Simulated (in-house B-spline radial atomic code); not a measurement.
# Xe²¹⁺: binding energies from hole states

Wanted: ΔSCF binding energies of Xe²¹⁺.

Program: in-house B-spline radial atomic code version 1. Level of theory: Dirac-Hartree-Fock, average of configuration, Fermi nucleus, basis-set limit. These are calculated values, not measurements, unless marked.

## (1) The system

```
element       : xenon (Z = 54)
charge        : +21
electrons     : 33
configuration : [Ar] 3d10 4s2 4p3
Hamiltonian   : Dirac-Coulomb
nucleus       : Fermi, rms radius 4.786 fm
```

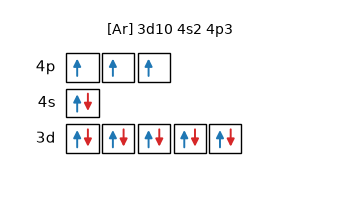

Occupation of the outer shells (arrows by Hund's rule).

The boxes draw the filling by Hund's rule, which heavy ions in jj coupling don't follow; these runs average over all states of the configuration.

Settings, as recorded:

```ini
Z = 54
electrons = 33.0
configuration = [Ar] 3d10 4s2 4p3
hamiltonian = dirac
method = hf
spin_polarised = False
nucleus = fermi
rms_radius = 4.7859
mass_number = 132
atomic_mass = 131.90415508346
speed_of_light = 137.035999084
```

From the earlier run of the reference: total energy -7256.042099 hartree. Levels, eight at most:

```csv
orbital,occupation,energy (eV),<r> (bohr)
3s1/2,2,-1746.19,0.3014
3p1/2,2,-1601.23,0.2919
3p3/2,4,-1536.05,0.3027
3d3/2,4,-1287.18,0.2731
3d5/2,6,-1273.48,0.2766
4s1/2,2,-721.07,0.6488
4p1/2,1,-667.32,0.6576
4p3/2,2,-650.40,0.6744
```

## (2) The 1s hole

The settings differ from step 1 so:

```diff
@@ -1,4 +1,4 @@
 Z = 54
-electrons = 33.0
-configuration = [Ar] 3d10 4s2 4p3
+electrons = 32.0
+configuration = 1s1 2s2 2p6 3s2 3p6 3d10 4s2 4p3
 hamiltonian = dirac
```

From the run's result record (rounded, not every field):

```text
{
  "status": "converged",
  "iterations": 9,
  "energy [hartree]": {"total": -5958.05488006, "kinetic": 6306.86140764, "nuclear": -14001.3809787, "coulomb": 1862.21599039, "exact_exchange": -125.75129938},
  "breit [hartree]": {"gaunt": 3.072439, "retardation": -0.4102516, "frequency_dependence": -0.03556078},
  "qed [hartree]": {"self_energy": 2.612443, "uehling": -0.3529052, "wichmann_kroll": 0.008350992},
  "recoil [hartree]": 0.01783511,
  "total_with_corrections [hartree]": -5953.14252901,
  "orbitals [hartree, bohr; first row names the columns]": [
    ["name", "occ", "eps", "<r>"],
    ["1s1/2", 1.0, -1331.6375, 0.026565],
    ["2s1/2", 2.0, -233.29833, 0.11238],
    ["2p1/2", 2.0, -222.35672, 0.094337],
    ["2p3/2", 4.0, -209.57828, 0.10008],
    ["3s1/2", 2.0, -67.712808, 0.29598],
    ["3p1/2", 2.0, -62.650752, 0.28504],
    ["3p3/2", 4.0, -60.075986, 0.29579],
    ["3d3/2", 4.0, -50.803767, 0.26561],
    ["3d5/2", 6.0, -50.248136, 0.26908],
    ["4s1/2", 2.0, -28.354155, 0.63276],
    ["4p1/2", 1.0, -26.415572, 0.63794],
    ["4p3/2", 2.0, -25.735292, 0.65456]
  ],
  "sum_r [bohr^k]": {"-1": 259.2875, "1": 9.07501, "2": 4.057721},
  "energy_minus_base [hartree]": 1297.98722,
  "energy_minus_base_with_corrections [hartree]": 1293.44059
}
```

Wall time 0.38 s (1 thread, shared host).

energy_minus_base is the energy less that of the reference run.

## (3) The 2s hole

The settings differ from step 2 so:

```diff
@@ -2,3 +2,3 @@
 electrons = 32.0
-configuration = 1s1 2s2 2p6 3s2 3p6 3d10 4s2 4p3
+configuration = 1s2 2s1 2p6 3s2 3p6 3d10 4s2 4p3
 hamiltonian = dirac
```

Result record:

```text
{
  "status": "converged",
  "iterations": 9,
  "energy [hartree]": {"total": -7032.07698222, "kinetic": 7466.6232991, "nuclear": -16287.361533, "coulomb": 1937.56964109, "exact_exchange": -148.908389427},
  "breit [hartree]": {"gaunt": 6.037257, "retardation": -0.6276428, "frequency_dependence": -0.06695747},
  "qed [hartree]": {"self_energy": 4.171407, "uehling": -0.5796601, "wichmann_kroll": 0.01372446},
  "recoil [hartree]": 0.01966055,
  "total_with_corrections [hartree]": -7023.10919314,
  "orbitals [hartree, bohr; first row names the columns]": [
    ["name", "occ", "eps", "<r>"],
    ["1s1/2", 2.0, -1308.3527, 0.02665],
    ["2s1/2", 1.0, -231.13438, 0.1138],
    ["2p1/2", 2.0, -218.12295, 0.095574],
    ["2p3/2", 4.0, -205.94993, 0.10125],
    ["3s1/2", 2.0, -67.238191, 0.29748],
    ["3p1/2", 2.0, -62.133072, 0.28727],
    ["3p3/2", 4.0, -59.646344, 0.29781],
    ["3d3/2", 4.0, -50.7465, 0.26657],
    ["3d5/2", 6.0, -50.20433, 0.26995],
    ["4s1/2", 2.0, -28.231571, 0.6354],
    ["4p1/2", 1.0, -26.282472, 0.64126],
    ["4p3/2", 2.0, -25.622439, 0.65754]
  ],
  "sum_r [bohr^k]": {"-1": 301.6221, "1": 9.037126, "2": 4.082877},
  "energy_minus_base [hartree]": 223.965116,
  "energy_minus_base_with_corrections [hartree]": 223.47393
}
```

Run time: 0.41 s. Hardware: 1 thread, shared host.

## (4) The 2p1/2 hole

In configurations, a minus sign after the shell means j = l − 1/2 and a plus sign j = l + 1/2; the count of electrons follows.

The settings differ from step 3 so:

```diff
@@ -2,3 +2,3 @@
 electrons = 32.0
-configuration = 1s2 2s1 2p6 3s2 3p6 3d10 4s2 4p3
+configuration = 1s2 2s2 2p-1 2p+4 3s2 3p6 3d10 4s2 4p3
 hamiltonian = dirac
```

Result record:

```text
{
  "status": "converged",
  "iterations": 13,
  "energy [hartree]": {"total": -7044.95083744, "kinetic": 7482.27782965, "nuclear": -16305.7794459, "coulomb": 1927.91043589, "exact_exchange": -149.359657104},
  "breit [hartree]": {"gaunt": 5.798715, "retardation": -0.5883372, "frequency_dependence": -0.06422384},
  "qed [hartree]": {"self_energy": 4.409434, "uehling": -0.610186, "wichmann_kroll": 0.01443349},
  "recoil [hartree]": 0.02081936,
  "total_with_corrections [hartree]": -7035.97018218,
  "orbitals [hartree, bohr; first row names the columns]": [
    ["name", "occ", "eps", "<r>"],
    ["1s1/2", 2.0, -1310.1001, 0.026629],
    ["2s1/2", 2.0, -230.84645, 0.11324],
    ["2p1/2", 1.0, -218.34638, 0.097862],
    ["2p3/2", 4.0, -207.07263, 0.10104],
    ["3s1/2", 2.0, -67.392211, 0.29727],
    ["3p1/2", 2.0, -62.079803, 0.28721],
    ["3p3/2", 4.0, -59.746855, 0.29734],
    ["3d3/2", 4.0, -50.686193, 0.26677],
    ["3d5/2", 6.0, -50.277401, 0.26941],
    ["4s1/2", 2.0, -28.268149, 0.63467],
    ["4p1/2", 1.0, -27.696408, 0.63831],
    ["4p3/2", 2.0, -25.648362, 0.65687]
  ],
  "sum_r [bohr^k]": {"-1": 301.9634, "1": 9.044993, "2": 4.078301},
  "energy_minus_base [hartree]": 211.091261,
  "energy_minus_base_with_corrections [hartree]": 210.612941
}
```

Run time: 0.64 s. Hardware: 1 thread, shared host.

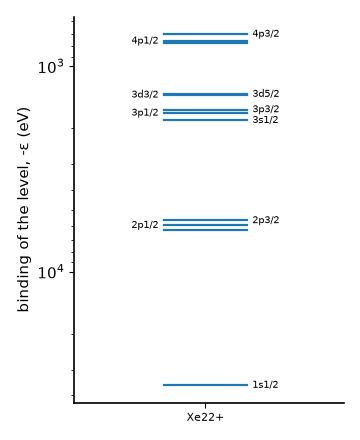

Orbital energies of this run on a logarithmic scale.

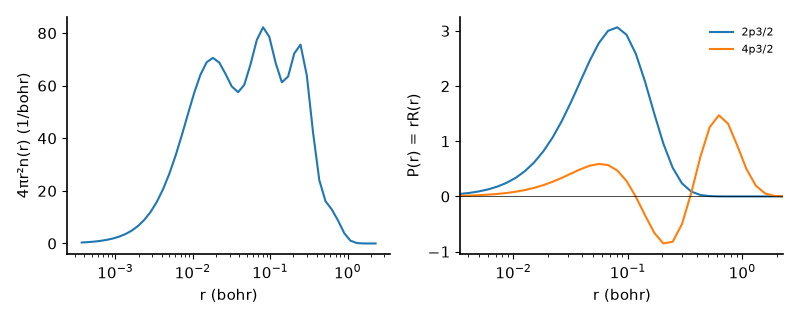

Radial density (left) and the radial functions of 2p3/2, 4p3/2 (right).

On the record's full grid the radial density has clear maxima near r = 0.018, 0.081, 0.25 bohr.

## (5) The 2p3/2 hole

The settings differ from step 4 so:

```diff
@@ -2,3 +2,3 @@
 electrons = 32.0
-configuration = 1s2 2s2 2p-1 2p+4 3s2 3p6 3d10 4s2 4p3
+configuration = 1s2 2s2 2p-2 2p+3 3s2 3p6 3d10 4s2 4p3
 hamiltonian = dirac
```

Result record:

```text
{
  "status": "converged",
  "iterations": 9,
  "energy [hartree]": {"total": -7056.878827, "kinetic": 7520.56437769, "nuclear": -16359.0374564, "coulomb": 1931.44587868, "exact_exchange": -149.851626949},
  "breit [hartree]": {"gaunt": 5.954958, "retardation": -0.5883715, "frequency_dependence": -0.05170856},
  "qed [hartree]": {"self_energy": 4.388789, "uehling": -0.611186, "wichmann_kroll": 0.01445976},
  "recoil [hartree]": 0.02073211,
  "total_with_corrections [hartree]": -7047.75115359,
  "orbitals [hartree, bohr; first row names the columns]": [
    ["name", "occ", "eps", "<r>"],
    ["1s1/2", 2.0, -1309.3379, 0.026633],
    ["2s1/2", 2.0, -230.67328, 0.11328],
    ["2p1/2", 2.0, -219.07049, 0.095451],
    ["2p3/2", 3.0, -206.98176, 0.10166],
    ["3s1/2", 2.0, -67.372882, 0.29736],
    ["3p1/2", 2.0, -62.214148, 0.28692],
    ["3p3/2", 4.0, -59.652307, 0.29724],
    ["3d3/2", 4.0, -50.802837, 0.26617],
    ["3d5/2", 6.0, -50.18359, 0.26998],
    ["4s1/2", 2.0, -28.263244, 0.63479],
    ["4p1/2", 1.0, -26.302579, 0.64077],
    ["4p3/2", 2.0, -25.625392, 0.65745]
  ],
  "sum_r [bohr^k]": {"-1": 302.9497, "1": 9.043036, "2": 4.080423},
  "energy_minus_base [hartree]": 199.163272,
  "energy_minus_base_with_corrections [hartree]": 198.83197
}
```

Run time: 0.45 s. Hardware: 1 thread, shared host.

## (6) The 3s hole

The settings differ from step 5 so:

```diff
@@ -2,3 +2,3 @@
 electrons = 32.0
-configuration = 1s2 2s2 2p-2 2p+3 3s2 3p6 3d10 4s2 4p3
+configuration = 1s2 2s2 2p6 3s1 3p6 3d10 4s2 4p3
 hamiltonian = dirac
```

Result record:

```text
{
  "status": "converged",
  "iterations": 9,
  "energy [hartree]": {"total": -7192.03466207, "kinetic": 7649.03579402, "nuclear": -16673.7733054, "coulomb": 1988.73559249, "exact_exchange": -156.032743208},
  "breit [hartree]": {"gaunt": 6.298646, "retardation": -0.6461141, "frequency_dependence": -0.06487841},
  "qed [hartree]": {"self_energy": 4.348417, "uehling": -0.6034921, "wichmann_kroll": 0.01428201},
  "recoil [hartree]": 0.02026534,
  "total_with_corrections [hartree]": -7182.6675357,
  "orbitals [hartree, bohr; first row names the columns]": [
    ["name", "occ", "eps", "<r>"],
    ["1s1/2", 2.0, -1303.3798, 0.026649],
    ["2s1/2", 2.0, -227.79427, 0.11392],
    ["2p1/2", 2.0, -215.22436, 0.09611],
    ["2p3/2", 4.0, -203.20413, 0.10182],
    ["3s1/2", 1.0, -66.827239, 0.30111],
    ["3p1/2", 2.0, -61.21132, 0.29],
    ["3p3/2", 4.0, -58.776866, 0.30068],
    ["3d3/2", 4.0, -49.924241, 0.27033],
    ["3d5/2", 6.0, -49.409258, 0.27369],
    ["4s1/2", 2.0, -28.072223, 0.63746],
    ["4p1/2", 1.0, -26.124358, 0.64498],
    ["4p3/2", 2.0, -25.469927, 0.66127]
  ],
  "sum_r [bohr^k]": {"-1": 308.7781, "1": 8.930361, "2": 4.060034},
  "energy_minus_base [hartree]": 64.0074366,
  "energy_minus_base_with_corrections [hartree]": 63.9155877
}
```

Run time: 0.46 s. Hardware: 1 thread, shared host.

(Continued in part 2 of 2.)
